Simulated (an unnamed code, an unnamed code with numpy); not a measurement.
# GaP: band edges, effective masses and transport, part 2 of 2

Wanted: the gap, valleys, effective masses and constant-relaxation-time transport of GaP.

unnamed code; DFT LDA, scalar-relativistic, plane waves, norm-conserving pseudopotentials.

So far, gap on the ground-state mesh (eV): step 2 (a first look on a coarse mesh) 1.50; step 3 (relaxing cell and atoms, k-mesh 8×8×8, smearing width 0.02 eV) 1.44. The relaxed cell has a = 5.388 Å (conventional setting).

### Step 7. Locating the extrema

Contents of input.yaml:

```yaml
crystal:
  lattice:
    - [0.0, 2.6938592258, 2.6938592258]
    - [2.6938592258, 0.0, 2.6938592258]
    - [2.6938592258, 2.6938592258, 0.0]
  atoms:
    - { symbol: Ga, position: [0.0, 0.0, 0.0] }
    - { symbol: P, position: [0.75, 0.75, 0.75] }
kpoints:
  mp_grid: { grid: [8, 8, 8] }
hamiltonian:
  xc: lda
  pseudopotentials: { kind: nc }
scf:
  occupations: { method: gaussian, width: 0.01 }
  n_extra_bands: 8
output:
  eigenvalues: true
  eigenstates:
    kpoints:
      - [0.0, 0.430763136, 0.430763136]
      - [0.0, 0.439784234, 0.439784234]
      - [0.009021098, 0.430763136, 0.439784234]
      - [0.009021098, 0.439784234, 0.430763136]
      - [0.00637888, 0.437142016, 0.443520895]
      - [-0.00637888, 0.437142016, 0.430763136]
      - [0.00637888, 0.443520895, 0.437142016]
      - [-0.00637888, 0.430763136, 0.437142016]
      - [0.012757759, 0.437142016, 0.437142016]
      - [0.0, 0.424384257, 0.437142016]
      - [0.0, 0.421742038, 0.421742038]
      - [-0.009021098, 0.430763136, 0.421742038]
      - [-0.009021098, 0.421742038, 0.430763136]
      - [-0.00637888, 0.424384257, 0.418005377]
      - [0.00637888, 0.424384257, 0.430763136]
      - [-0.00637888, 0.418005377, 0.424384257]
      - [0.00637888, 0.430763136, 0.424384257]
      - [-0.012757759, 0.424384257, 0.424384257]
      - [0.0, 0.437142016, 0.424384257]
checkpoint:
  read: start.run
  write: ck
  compress: false
  write_wavefunctions: false
  write_every: 100000
```

Run with:

```bash
dft run input.yaml --threads 4 --pin off --max-ram 9216MiB --backend cpu --events-out ev --progress --plain --runs-dir out
```

Log:

```text
[...]
Crystal: 2 atoms, lattice volume = 39.098 Å³
Basis set: ecut = 1088.45545 eV, 3143 PW (Γ)
Bands: 17, of which v1, the nominal top of the filled ones, is band 9 counted from 1 (8 counted from 0)
Symmetry: 24 space group operations
[...]
k-points: 29 of 512 (time reversal used)
[...]
--- Band table (eV; the first three rows and the last of 29) ---
  k-point 0: bands = [... 5 lower, -4.9619, 7.8233, 7.8233, 7.8233, 9.7155, 11.6108, 11.6108, 11.6108, ... 4 higher]
  k-point 1: bands = [... 5 lower, -4.7501, 6.1409, 7.5766, 7.5766, 10.2908, 11.9787, 11.9787, 12.2487, ... 4 higher]
  k-point 2: bands = [... 5 lower, -4.1484, 3.8099, 7.1190, 7.1190, 9.9345, 12.4986, 12.4986, 14.1838, ... 4 higher]
  k-point 28: bands = [... 5 lower, -1.6910, 1.0276, 4.0410, 4.1841, 12.4327, 12.7402, 13.8300, 13.8963, ... 4 higher]
[key lines of the parts left out:]
SCF converged after 2 iterations
Free energy (F): -2268.050177 eV
Fermi energy:    8.542310 eV
```

Run time: 5 s. Hardware: 4 threads of Intel Xeon at 2.50GHz (Skylake/Cascade Lake), shared host; peak memory 0.42 GiB; 16 s of CPU time.

### Step 8. Curvature at the band edges

The curvature is taken from levels at small steps around each extremum, in 13 directions and at two step lengths.

input.yaml, the sections that differ from step 7:

```yaml
output:
  eigenvalues: true
  eigenstates:
    kpoints:
      - [0.0, 0.429144818, 0.429144818]
      - [0.0, 0.432574746, 0.432574746]
      - [0.003429928, 0.429144818, 0.432574746]
      - [0.003429928, 0.432574746, 0.429144818]
      - [0.002425325, 0.431570144, 0.433995469]
      - [-0.002425325, 0.431570144, 0.429144818]
      - [0.002425325, 0.433995469, 0.431570144]
      - [-0.002425325, 0.429144818, 0.431570144]
      [... 204 more points cut here ...]
# crystal, kpoints, hamiltonian, scf, checkpoint: as in step 7
```

Log:

```text
[...]
Crystal: 2 atoms, lattice volume = 39.098 Å³
Basis set: ecut = 1088.45545 eV, 3143 PW (Γ)
Bands: 17, of which v1, the nominal top of the filled ones, is band 9 counted from 1 (8 counted from 0)
Symmetry: 24 space group operations
[...]
k-points: 29 of 512 (time reversal used)
[...]
SCF iter   2: F=-2268.050177 eV  HF=-2268.050177 eV  |F-HF|=7.73e-12  |Δ(HF+E_count)|=   1.09e-8  Δρ=2.46e-7  dr2=9.62e-12  ethr=1.00e-12  ⟨swp⟩=5.5  Hψ=1832  notcnv=0
SCF 1 converged in 2 iterations: F = -2268.050177 eV  dr2 = 9.62e-12
[...]
SCF converged after 2 iterations
Free energy (F): -2268.050177 eV
[...]
Internal energy: -2268.050177 eV  (E = F + TS)
E sigma→0 (E₀):  -2268.050177 eV
Fermi energy:    8.542310 eV
[...]
--- Band table (eV; the first three rows and the last of 29) ---
  k-point 0: bands = [... 5 lower, -4.9619, 7.8233, 7.8233, 7.8233, 9.7155, 11.6108, 11.6108, 11.6108, ... 4 higher]
  k-point 1: bands = [... 5 lower, -4.7501, 6.1409, 7.5766, 7.5766, 10.2908, 11.9787, 11.9787, 12.2487, ... 4 higher]
  k-point 2: bands = [... 5 lower, -4.1484, 3.8099, 7.1190, 7.1190, 9.9345, 12.4986, 12.4986, 14.1838, ... 4 higher]
  k-point 28: bands = [... 5 lower, -1.6910, 1.0276, 4.0410, 4.1841, 12.4327, 12.7402, 13.8300, 13.8963, ... 4 higher]
```

Run time: 19 s. Hardware: 4 threads; peak memory 0.55 GiB; 67 s of CPU time.

This step gave:

```yaml
gap: 1.389 eV
least_direct_gap_at_the_extrema: 1.892 eV
```

Principal masses from central differences at 0.008 and 0.03 1/Å; none where several bands meet, where no mass tensor could be fitted or where the gap at the point is too small for a parabola. Band extrema:

```
      band     point  k1      k2      k3  valleys in the zone  degeneracy  E - E_VBM (eV)  direct gap there (eV)  m1 (m_e)  m2 (m_e)  m3 (m_e)  DOS mass of one valley (m_e)  conductivity mass (m_e)  non-parabolicity (1/eV)
conduction  Γ-X 0.86   0  0.4291  0.4291                    6           1           1.389                  4.129     0.221     0.221       1.1                         0.378                    0.302                        -
conduction         L   0       0    -0.5                    4           1            1.61                   2.79     0.131     0.131      1.82                         0.316                     0.19                        -
conduction         Γ   0       0       0                    1           1           1.892                  1.892     0.115     0.115     0.115                         0.115                    0.115                      0.8
   valence         Γ   0       0       0                    1           3               0                  1.892         -         -         -                             -                        -                        -
```

Cartesian directions of the cell. Directional masses, by row:

```
      band     point  branch from the edge  offset from the edge (eV)  m along 100 (m_e)  m along 010 (m_e)  m along 001 (m_e)  m along 110 (m_e)  m along 101 (m_e)  m along 011 (m_e)  m along 111 (m_e)
conduction  Γ-X 0.86                     1                          0               1.11              0.221              0.221              0.368              0.368              0.222              0.302
conduction         L                     1                          0               0.19               0.19               0.19              0.345              0.131              0.131              0.147
conduction         Γ                     1                          0              0.115              0.115              0.115              0.115              0.115              0.115              0.115
   valence         Γ                     1                          0              0.357              0.357              0.357               2.67               2.67               2.67              0.848
   valence         Γ                     2                          0              0.357              0.357              0.357              0.357              0.357              0.357              0.848
   valence         Γ                     3                          0              0.111              0.111              0.111             0.0876             0.0876             0.0876             0.0818
```

The band alignment (eV, zero at the valence-band maximum):

```csv
,energy (eV)
conduction Γ-X 0.86,1.39
conduction L,1.61
conduction Γ,1.89
valence Γ,0.00
valence Γ,0.00
valence Γ,0.00
```

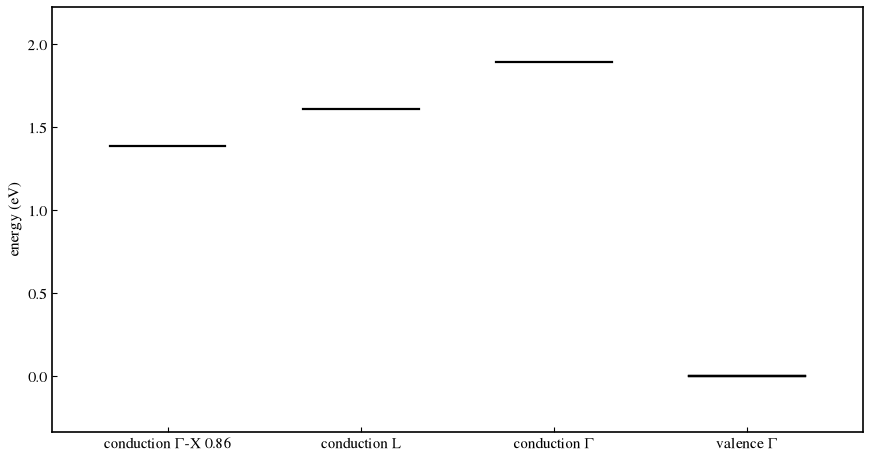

Band alignment.

The refined gap is 1.389 eV, 49 meV under the value on the ground-state mesh, which misses an extremum. The valence top is threefold here, which spin–orbit coupling would split.

### Step 9. Transport from the interpolated bands

Boltzmann transport with one relaxation time: doping only moves the chemical potential, and τ drops out of the Seebeck and Hall coefficients.

This step: DFT LDA, scalar-relativistic, plane waves, norm-conserving pseudopotentials (unnamed code with numpy post-processing).

This step gave:

```
hole density-of-states mass at 300 K     : 1.15 m_e, all valleys
electron density-of-states mass at 300 K : 1.25 m_e, all valleys; rough where light
gap used                                 : 1.389 eV
```

Rigid bands, constant relaxation time; rows that the mesh does not resolve are left out; x, y and z agree. Transport, by row, the first 40 of 48 rows:

| T (K) | doping (cm^-3, + holes) | mu - E_VBM (eV) | S x (uV/K) | sigma/tau x (1/(Ω m s)) | kappa_e/tau x (W/(m K s)) | S² sigma/tau x (W/(m K² s)) | R_H, B along z (cm³/C) | Lorenz number (1e-8 V²/K²) | conductivity mass (m_e) | minority/majority carriers | mean S with tau ~ 1/DOS (uV/K) |
| --- | --- | --- | --- | --- | --- | --- | --- | --- | --- | --- | --- |
| 300 | -1.00e21 | 1.637 | -56 | 6.65e19 | 5.02e14 | 2.08e11 | -0.00373 | 2.52 | 0.424 | 9.60e-30 | -22.8 |
| 300 | -3.00e20 | 1.505 | -80.7 | 2.17e19 | 1.47e14 | 1.41e11 | -0.0154 | 2.25 | 0.39 | 5.40e-27 | -48.4 |
| 300 | -1.00e20 | 1.437 | -145.4 | 7.91e18 | 4.62e13 | 1.67e11 | -0.0502 | 1.95 | 0.356 | 2.20e-25 | -108.5 |
| 300 | -3.00e19 | 1.391 | -236.2 | 2.48e18 | 1.35e13 | 1.38e11 | -0.171 | 1.81 | 0.341 | 4.30e-24 | -191.4 |
| 300 | -1.00e19 | 1.359 | -326.6 | 8.38e17 | 4.46e12 | 8.94e10 | -0.517 | 1.77 | 0.336 | 4.60e-23 | -278.6 |
| 300 | -3.00e18 | 1.326 | -428.8 | 2.53e17 | 1.33e12 | 4.65e10 | -1.73 | 1.76 | 0.335 | 5.50e-22 | -379.5 |
| 300 | -1.00e18 | 1.297 | -523 | 8.44e16 | 4.44e11 | 2.31e10 | -5.18 | 1.75 | 0.334 | 5.00e-21 | -473.4 |
| 300 | -1.00e17 | 1.237 | -721.2 | 8.44e15 | 4.44e10 | 4.39e9 | -51.9 | 1.75 | 0.334 | 5.10e-19 | -671.4 |
| 300 | 1.00e17 | 0.1482 | 739.2 | 6.52e15 | 4.40e10 | 3.56e9 | 72.1 | 2.25 | 0.432 | 5.10e-19 | 657.1 |
| 300 | 1.00e18 | 0.0884 | 541.1 | 6.53e16 | 4.41e11 | 1.91e10 | 7.2 | 2.25 | 0.432 | 5.00e-21 | 459 |
| 300 | 3.00e18 | 0.0594 | 447.2 | 1.96e17 | 1.32e12 | 3.93e10 | 2.39 | 2.25 | 0.43 | 5.40e-22 | 365 |
| 300 | 1.00e19 | 0.0263 | 346 | 6.61e17 | 4.43e12 | 7.91e10 | 0.709 | 2.23 | 0.427 | 4.50e-23 | 264 |
| 300 | 3.00e19 | -0.0074 | 258.4 | 2.02e18 | 1.33e13 | 1.35e11 | 0.229 | 2.19 | 0.417 | 4.10e-24 | 178.3 |
| 300 | 1.00e20 | -0.0537 | 171.6 | 7.04e18 | 4.29e13 | 2.07e11 | 0.0632 | 2.03 | 0.4 | 2.10e-25 | 111.3 |
| 300 | 3.00e20 | -0.1159 | 95 | 2.20e19 | 1.32e14 | 1.98e11 | 0.019 | 2 | 0.385 | 6.20e-27 | 75.4 |
| 300 | 1.00e21 | -0.2572 | 38.2 | 6.74e19 | 4.80e14 | 9.83e10 | 0.00515 | 2.38 | 0.418 | 7.80e-30 | 19.3 |
| 600 | -1.00e21 | 1.623 | -105 | 6.83e19 | 1.01e15 | 7.54e11 | -0.00393 | 2.46 | 0.412 | 2.40e-15 | -53.2 |
| 600 | -3.00e20 | 1.484 | -157.7 | 2.12e19 | 2.99e14 | 5.27e11 | -0.0146 | 2.35 | 0.399 | 1.20e-13 | -101 |
| 600 | -1.00e20 | 1.399 | -233.5 | 7.36e18 | 9.52e13 | 4.02e11 | -0.0466 | 2.16 | 0.383 | 1.80e-12 | -177.7 |
| 600 | -3.00e19 | 1.326 | -330.5 | 2.25e18 | 2.80e13 | 2.46e11 | -0.159 | 2.07 | 0.375 | 2.50e-11 | -274.1 |
| 600 | -1.00e19 | 1.267 | -423.2 | 7.56e17 | 9.25e12 | 1.35e11 | -0.48 | 2.04 | 0.373 | 2.30e-10 | -366.4 |
| 600 | -3.00e18 | 1.203 | -526.2 | 2.27e17 | 2.77e12 | 6.30e10 | -1.6 | 2.03 | 0.372 | 2.70e-9 | -469.3 |
| 600 | -1.00e18 | 1.146 | -620.7 | 7.58e16 | 9.23e11 | 2.92e10 | -4.81 | 2.03 | 0.372 | 2.40e-8 | -563.8 |
| 600 | -1.00e17 | 1.027 | -819 | 7.59e15 | 9.23e10 | 5.09e9 | -48.1 | 2.03 | 0.371 | 2.40e-6 | -762.1 |
| 600 | 1.00e17 | 0.3581 | 832.3 | 6.98e15 | 7.40e10 | 4.84e9 | 60.7 | 1.77 | 0.404 | 2.40e-6 | 769.9 |
| 600 | 1.00e18 | 0.2389 | 633.9 | 6.98e16 | 7.39e11 | 2.81e10 | 6.06 | 1.76 | 0.404 | 2.40e-8 | 571.7 |
| 600 | 3.00e18 | 0.1818 | 539.3 | 2.10e17 | 2.22e12 | 6.10e10 | 2.02 | 1.76 | 0.403 | 2.70e-9 | 477.4 |
| 600 | 1.00e19 | 0.1185 | 436 | 6.99e17 | 7.39e12 | 1.33e11 | 0.604 | 1.76 | 0.403 | 2.30e-10 | 375.1 |
| 600 | 3.00e19 | 0.0587 | 342.4 | 2.10e18 | 2.22e13 | 2.47e11 | 0.199 | 1.76 | 0.402 | 2.50e-11 | 284.4 |
| 600 | 1.00e20 | -0.0136 | 241.7 | 7.07e18 | 7.49e13 | 4.13e11 | 0.0582 | 1.77 | 0.399 | 1.80e-12 | 192.9 |
| 600 | 3.00e20 | -0.0974 | 153.8 | 2.12e19 | 2.36e14 | 5.02e11 | 0.0185 | 1.85 | 0.398 | 1.20e-13 | 119.8 |
| 600 | 1.00e21 | -0.2484 | 76.7 | 6.63e19 | 8.76e14 | 3.90e11 | 0.00514 | 2.2 | 0.425 | 1.90e-15 | 46.6 |
| 900 | -1.00e21 | 1.601 | -146.7 | 6.97e19 | 1.47e15 | 1.50e12 | -0.00403 | 2.35 | 0.404 | 2.20e-10 | -85.1 |
| 900 | -3.00e20 | 1.446 | -218.7 | 2.11e19 | 4.50e14 | 1.01e12 | -0.0141 | 2.37 | 0.401 | 5.40e-9 | -148.4 |
| 900 | -1.00e20 | 1.34 | -301.1 | 7.15e18 | 1.49e14 | 6.48e11 | -0.0439 | 2.31 | 0.394 | 6.30e-8 | -230.3 |
| 900 | -3.00e19 | 1.239 | -400.2 | 2.16e18 | 4.44e13 | 3.47e11 | -0.148 | 2.28 | 0.391 | 7.80e-7 | -329.3 |
| 900 | -1.00e19 | 1.151 | -493.5 | 7.23e17 | 1.48e13 | 1.76e11 | -0.447 | 2.27 | 0.39 | 7.20e-6 | -422.6 |
| 900 | -3.00e18 | 1.057 | -596.6 | 2.17e17 | 4.49e12 | 7.73e10 | -1.49 | 2.3 | 0.389 | 8.10e-5 | -525.8 |
| 900 | -1.00e18 | 0.9719 | -689.9 | 7.25e16 | 1.66e12 | 3.45e10 | -4.47 | 2.54 | 0.389 | 7.30e-4 | -619 |
| 900 | -1.00e17 | 0.7983 | -769.2 | 8.21e15 | 1.76e12 | 4.86e9 | -34.5 | 23.8 | - | 0.064 | -699.8 |

Mean of the diagonal. Seebeck coefficient against p-type doping:

| p-type doping (cm^-3) | 300 K (μV/K) | 600 K (μV/K) | 900 K (μV/K) |
| --- | --- | --- | --- |
| 1.0e17 | 739 | 832 | 748 |
| 1.0e18 | 541 | 634 | 680 |
| 3.0e18 | 447 | 539 | 586 |
| 1.0e19 | 346 | 436 | 483 |
| 3.0e19 | 258 | 342 | 389 |
| 1.0e20 | 172 | 242 | 287 |
| 3.0e20 | 95 | 154 | 196 |
| 1.0e21 | 38.2 | 76.7 | 111 |

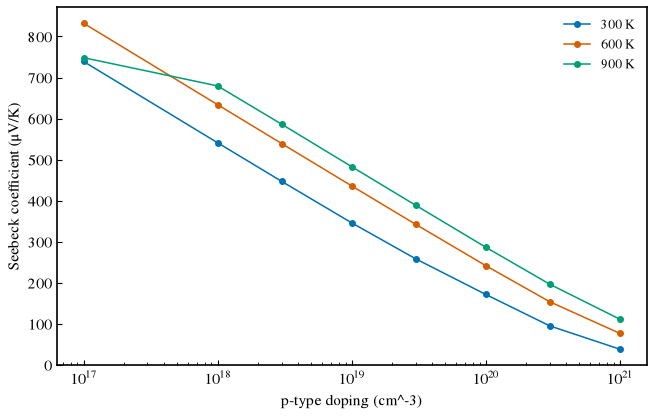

Seebeck coefficient against p-type doping.

The density of states has structure finer than the step of the table below, so its rows give means over 0.25 eV, whole bins alone (the curve runs from -1.5 to 2.88 eV). Peaks (eV: height): -1.280: 1.32, 2.680: 1.90, 2.860: 1.80.

Table of density of states by energy, zero at the valence-band maximum; means over each step:

```
energy (eV)  density of states (states/eV/cell)
      -1.25                                1.18
      -1.00                               0.774
      -0.75                               0.535
      -0.50                               0.379
      -0.25                               0.231
       0.00                              0.0504
       0.25                                   0
       0.50                                   0
       0.75                                   0
       1.00                                   0
       1.25                                   0
       1.50                               0.137
       1.75                               0.412
       2.00                               0.649
       2.25                               0.909
       2.50                                1.29
       2.75                                1.71
```

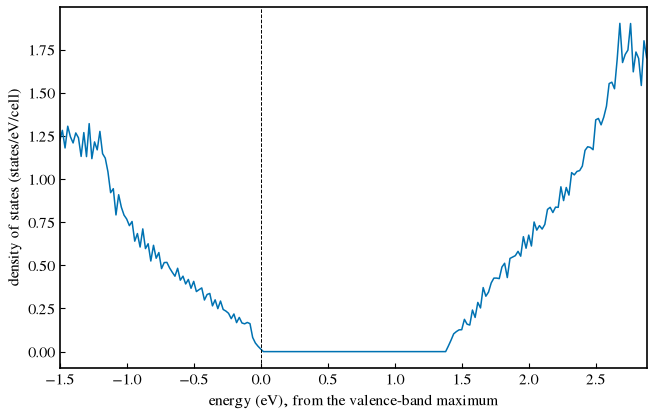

Density of states, plotted against energy.

Settings: bands on 16×16×16 points, 940 star functions (5 a point), sums on 99×99×99; no shift of the gap.

The thermal density-of-states mass of electrons, 1.2 mₑ, agrees with 1.2 mₑ from the curvature and the valley count.

### Step 10. Outcome

```yaml
gap: 1.389 eV, indirect
valence_band_maximum: Γ
conduction_band_minimum: Γ–X at 0.86
electron_masses_m: 0.221, 0.221, 1.1
electron_valleys: 6
hole_masses_along_100_from_the_top_branch_down_m: 0.357, 0.357, 0.111
hole_masses_along_111_from_the_top_branch_down_m: 0.848, 0.848, 0.0818
seebeck_coefficient_at_300_k_n_type_1e19_cm_minus3_x_y_z: -327, -327, -327 µV/K
seebeck_coefficient_at_300_k_p_type_1e19_cm_minus3_x_y_z: 346, 346, 346 µV/K
```

GaP has an indirect gap of 1.39 eV at this level, from Γ to Γ–X at 0.86, with conductivity masses of 0.30 mₑ (from the curvature) for electrons and 0.43 mₑ (thermal average) for holes. The conduction valley is strongly anisotropic: its heaviest mass is 5.0 times its lightest. A second conduction valley lies only 0.221 eV higher and fills at high doping or temperature. The valence top is 3-fold degenerate, so holes have several branches whose masses depend on direction. Spin–orbit coupling, left out here, would split a branch off, which lowers the hole density of states and the p-type Seebeck coefficient. At 1e20 cm⁻³ and 300 K the power factor over τ is larger for holes, by a factor of 1.2; equal relaxation times are assumed, which favours heavy bands. Between 1e17 and 1e18 cm⁻³ the Seebeck coefficient of holes falls by 198 µV/K, the (k/e) ln 10 = 198 µV/K a decade of a non-degenerate gas. At 300 K and 1e18 cm⁻³ the holes give a Lorenz number of 2.25e-8 V²/K², against 1.86e-8 for one parabolic band: non-parabolic or further bands raise it, and so does an edge that the interpolation resolves poorly, so the value is rough. Semilocal functionals usually give gaps that are too small, and light masses that are too light along with them. Spin–orbit coupling is left out, which can shift and split bands of the heavier elements.

[Launcher and loader lines and one remark on files are left out of these logs.]

[Logs are printed without paths, hosts, clocks, repeated set-up lines and the standing remarks that a program may print on its own settings, such as how far it seeks lower states.]

[Hosts, paths, dates, database ids (printed as entryN), source tags and the programs' standing remarks are cut or masked in the printed files.]
